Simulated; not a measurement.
# Si (Fd-3m): V_Si, q = 0, part 2 of 2

One charge state (0) of a vacancy in Si (Fd-3m), run in a cell of 54 host atoms with 1 Si taken out.

Plane-wave PAW DFT, PBEsol; relaxation and single points of a defect supercell.

So far: Starting point; Geometry, PBEsol.

## 3. Single point on the relaxed structure

Level of this step: plane-wave PAW DFT, PBEsol; single point of a neutral defect supercell on the structure relaxed with PBEsol.

The relaxed structure is kept and the sampling changed to a 2×2×2 shifted mesh. This run also reports how far each state near the gap is spread.

The sampling is now a 2×2×2 shifted mesh.

q0.point/input.yaml

```yaml
crystal:
  checkpoint: "../q0.relax_smeared.run"
  host: checkpoint
basis:
  ecutwfc: 420
  xc_grid: 2
hamiltonian:
  xc: pbesol
kpoints:
  mp_grid: { grid: [2, 2, 2], shift: [0.5, 0.5, 0.5] }
scf:
  occupations: { method: fermi_dirac, width: 0.01 }
  max_iter: 60
output:
  forces: true
  eigenvalues: true
  charged_corrections:
    epsilon: 13.29
    static_epsilon: 13.29
    defect_position: [0.5, 0.5, 0.5]
  eigenstates: { localisation: true }
  populations: true
  band_densities: [{ bands: [v1, v1] }, { bands: [c1, c1] }]
  write_density: true
  write_potential: true
  volumetric_format: npy
  elf: true
checkpoint:
  read: "../q0.relax_smeared.run"
  write: "../q0.point.run"
  compress: false
  write_wavefunctions: false
  write_every: 100000
```

On the command line:

```bash
$ dft run input.yaml --threads 4 --pin off --max-ram 6594MiB --backend cpu --events-out ev --progress --plain --runs-dir out
```

Numbers of over 12 decimals in the logs are rounded to 6 here.

Log:

```text
[...]
crystal.checkpoint: the structure is that of <dir>, a `relax` run, at its step 14: its result, under pbesol at a charge of 0 e; 53 atoms read, 0 with a starting moment; crystal.structure_sha256 for this input is
[...]
Crystal: 53 atoms, lattice volume = 1082.920 Å³
Basis set: ecut = 420 eV, 21187 PW (Γ), exchange–correlation on 160×160×160 points (8 copies of the dense FFT grid, shifted against one another)
Bands: 159, of which v1, the nominal top of the filled ones, is band 106 counted from 1 (105 counted from 0)
Symmetry: 1 space group operations
[...]
k-points: 4 of 8 (time reversal used)
[...]
iter 1 solved again at ethr=5.23e-4 eV; its pass at ethr=3.10e-3 eV (dr2=1.11e0 eV) is discarded
[...]
SCF iter   8: F=-32934.520051 eV  HF=-32934.520051 eV  |F-HF|=2.45e-9  |Δ(HF+E_count)|=   2.00e-7  Δρ=1.45e-6  dr2=4.87e-8  ethr=4.72e-11  ⟨swp⟩=15.8  Hψ=5000  notcnv=0
SCF 1 converged in 8 iterations: F = -32934.520051 eV  dr2 = 4.87e-8
[...]
SCF converged after 8 iterations
Free energy (F): -32934.520051 eV
[...]
Internal energy: -32934.520051 eV  (E = F + TS)
E sigma→0 (E₀):  -32934.520051 eV
Fermi energy:    6.164012 eV
[...]
--- Forces (eV/Å), atoms counted from 1 ---
  atom   1  Si    -0.00731108    -0.00800753     0.00161335
  atom   2  Si    -0.04588653    -0.04518422     0.00588892
  [... 6 atoms left out ...]
  atom   9  Si    -0.24808238     0.27246091     0.30034913
  [... 11 atoms left out ...]
  atom  21  Si     0.27205503    -0.25024294     0.30252757
  atom  22  Si     0.05756371     0.16794288    -0.09483762
  [... 1 atom left out ...]
  atom  24  Si    -0.20105487     0.00646585    -0.11522920
  atom  25  Si     0.75114429     0.74594028    -0.56764526
  [... 1 atom left out ...]
  atom  27  Si    -0.21351865    -0.21412835    -0.20584450
  [... 1 atom left out ...]
  atom  29  Si     0.08009446     0.07881554     0.19067631
  [... 3 atoms left out ...]
  atom  33  Si     0.05123870     0.11118051    -0.10715678
  [... 5 atoms left out ...]
  atom  39  Si     0.05626542     0.08617580    -0.23808379
  [... 5 atoms left out ...]
  atom  45  Si     0.11529969     0.05625484    -0.10333588
  [... 8 atoms left out ...]
  max |Σ_I F_I| component: 3.75e-5 eV/Å
--- Band table (eV) ---
[...]
[... further k-points left out ...]
--- Löwdin populations: 53 sites ---
  site symbol       q [e]
     0     Si      3.9638
     1     Si      3.9597
  [... 6 atoms left out ...]
     8     Si      4.0062
  [... 11 atoms left out ...]
    20     Si      4.0060
    21     Si      3.9529
  [... 1 atom left out ...]
    23     Si      3.9732
    24     Si      3.9752
  [... 1 atom left out ...]
    26     Si      3.9625
  [... 1 atom left out ...]
    28     Si      3.9705
  [... 3 atoms left out ...]
    32     Si      3.9539
  [... 5 atoms left out ...]
    38     Si      3.9572
  [... 5 atoms left out ...]
    44     Si      3.9540
  [... 8 atoms left out ...]
  spilling = 0.009817 (of n_electrons = 212.000000)
--- Band densities, each state counted as filled ---
  window                                       electrons  max residual (eV)  cut levels
  bands: [v1, v1]                               2.000000             3.1e-9           0
  bands: [c1, c1]                               2.000000             4.9e-4           0
```

Elapsed: 48 s, on 4 threads of Arm Neoverse V2, shared host; peak memory 3.4 GiB; 3 min of CPU time.

Reading the cycles: dr2 is the Hartree energy of the density residual (eV), the measure of convergence; HF is the Harris–Foulkes estimate of the energy, which meets the free energy F at convergence.

Under PBEsol at a 2×2×2 shifted mesh the largest force component on this structure is 0.75 eV/Å, so it isn't at rest in these settings.

From eigenstates.tsv, first k-point; energies on the run's zero. The participation number counts the atoms that a state is spread over, of 53; bands count from 0.

| spin | band | energy (eV) | occupation | participation | largest share on | share |
| --- | --- | --- | --- | --- | --- | --- |
| both | 100 | 5.051 | 2.00 | 47.3 | Si45 | 0.03 |
| both | 101 | 5.158 | 2.00 | 37.2 | Si26 | 0.07 |
| both | 102 | 5.224 | 2.00 | 27.9 | Si43 | 0.08 |
| both | 103 | 5.583 | 2.00 | 46.2 | Si1 | 0.03 |
| both | 104 | 5.584 | 2.00 | 47.1 | Si25 | 0.04 |
| both | 105 | 5.971 | 2.00 | 18.5 | Si25 | 0.18 |
| both | 106 | 6.448 | 0.00 | 10.0 | Si27 | 0.27 |
| both | 107 | 6.749 | 0.00 | 49.5 | Si21 | 0.04 |
| both | 108 | 6.804 | 0.00 | 49.6 | Si48 | 0.03 |
| both | 109 | 6.851 | 0.00 | 47.9 | Si35 | 0.03 |
| both | 110 | 6.980 | 0.00 | 16.0 | Si21 | 0.16 |

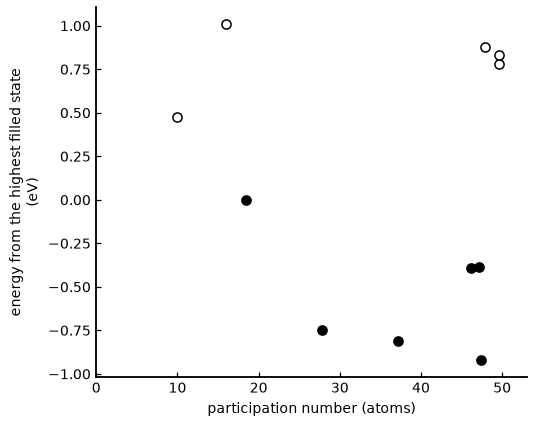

States next to the filling edge at the first k-point: energy against spread. Filled marks are occupied, open marks empty.

Under PBEsol at the first k-point of a 2×2×2 shifted mesh, the highest filled state is spread over 18 of 53 atoms, and the lowest empty one, 0.48 eV above it, is spread over 10 of 53 atoms.

Valence electrons by atom (Löwdin), nearest atoms first, with the excess over far atoms of the same element, which can also hold differences between inequivalent host sites (the log counts sites from 0):

| atom | distance from the centre (Å) | electrons | excess |
| --- | --- | --- | --- |
| Si27 | 2.44 | 3.962 | 0.005 |
| Si21 | 2.45 | 4.006 | 0.049 |
| Si9 | 2.46 | 4.006 | 0.049 |
| Si25 | 3.62 | 3.975 | 0.018 |
| Si45 | 3.83 | 3.954 | -0.003 |
| Si39 | 3.83 | 3.957 | 0.000 |
| Si29 | 3.83 | 3.970 | 0.013 |
| Si33 | 3.83 | 3.954 | -0.003 |

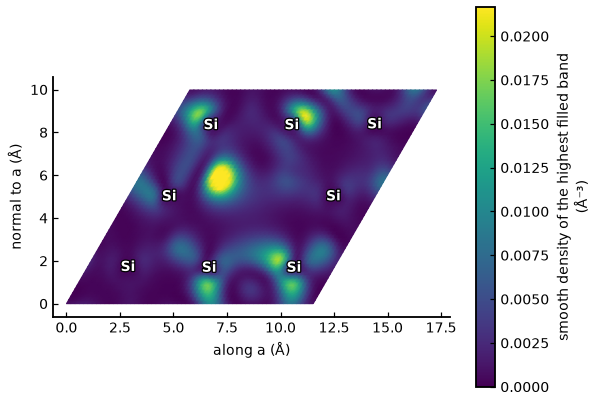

Smooth density of the highest filled band in the ac plane at fractional y = 0.500, through the centre, with atoms of Si within 0.45 Å of it.

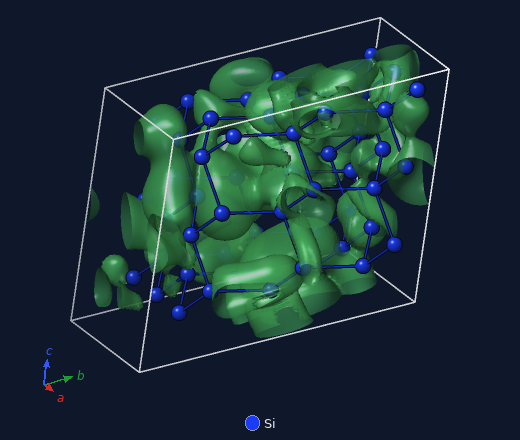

Surface of smooth density of the highest filled band = 0.0023 Å⁻³, which holds about 70 % of the integral of its size.

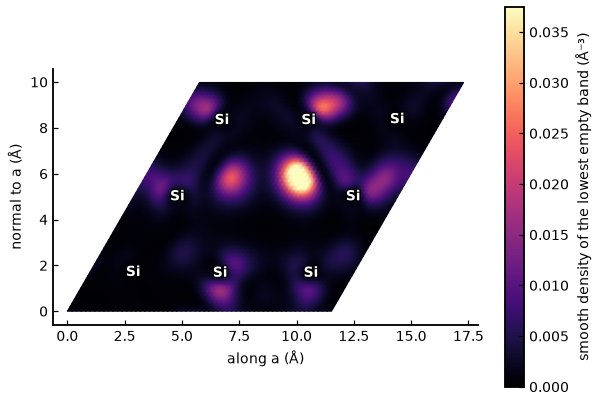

Smooth density of the lowest empty band in the ac plane at fractional y = 0.500, through the centre, with atoms of Si within 0.45 Å of it.

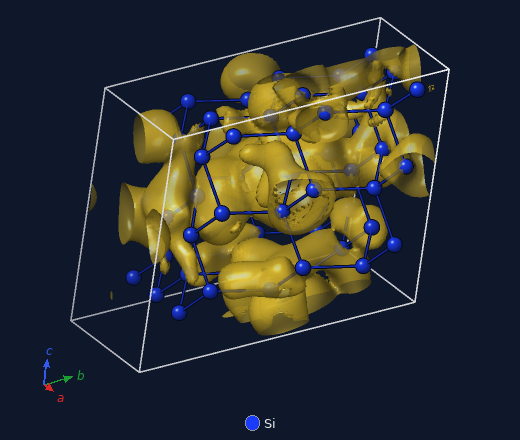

Surface of smooth density of the lowest empty band = 0.0021 Å⁻³, which holds about 70 % of the integral of its size.

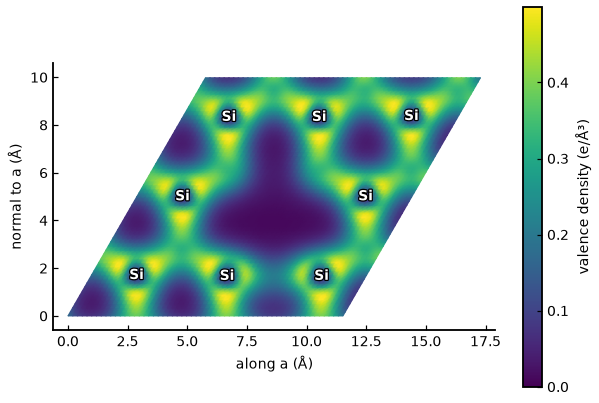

Valence density in the ac plane at fractional y = 0.500, through the centre, with atoms of Si within 0.45 Å of it. It is the smooth field of the valence electrons, not physical close to the nuclei.

From the caveats of place-levels on the PBEsol run of this state at a 2×2×2 shifted mesh, each cut to its opening words:

- charge 0: its displacements don't fall off away from the defect: farther atoms stand 0.013 Å off the host's places

## 4. What came out

```yaml
charge: 0
total_moment: none, the run has no spin polarisation
energy_gained_in_the_first_finished_relaxation_of_this_state_as_set_up: 1.64 eV, from the randomly displaced start
largest_displacement_from_the_ideal_sites: 1.28 Å
atoms_nearest_to_the_centre: Si 2.44, Si 2.45, Si 2.46, Si 3.62, Si 3.83, Si 3.83, Si 3.83, Si 3.83, Si 3.83, Si 3.84, Si 3.84, Si 3.84, Si 3.84, Si 3.87 Å
highest_filled_state_at_the_first_k_point: spread over 18 of 53 atoms
lowest_empty_state_at_the_first_k_point: 0.48 eV above it, spread over 10 of 53 atoms
```

In words: At charge 0 the cell relaxes by 1.64 eV from its start (a figure that depends in part on that start) in its first finished relaxation; after the last one (PBEsol) atoms stand up to 1.28 Å from the ideal sites; at the first k-point the highest filled state is spread over 18 of 53 atoms and the lowest empty one lies 0.48 eV above it. place-levels (PBEsol) holds charge 0 at 0 μB (lowest) and 2 μB (0.11 eV over the lowest), and puts (+1/0) at 0.49 eV and (0/−1) at 0.52 eV (with band filling) above the valence top, with a gap of 0.46 eV. The energy fell by 1.635 eV from the randomly displaced start; against the sites as typed, Si25 ends farthest off, by 1.28 Å, once the mean shift is taken out. Fixed occupations did not converge here, and a width of 0.01 eV did. What this leaves open: PBEsol makes the gap too small and tends to spread out bound carriers; force components of up to 0.75 eV/Å remain in a run at the final settings.

[Logs are printed without paths, hosts, clocks, repeated set-up lines and the standing remarks that a program may print on its own settings, such as how far it seeks lower states.]

[Hosts, paths, dates, database ids (printed as entryN), source tags and the programs' standing remarks are cut or masked in the printed files.]

[A defect's name tells the site on which it was built; relaxed atoms can leave that site.]

[For some hosts the program warned that the k-mesh of the response run may be too coarse for force constants and the static dielectric constant; such warnings are not shown here.]
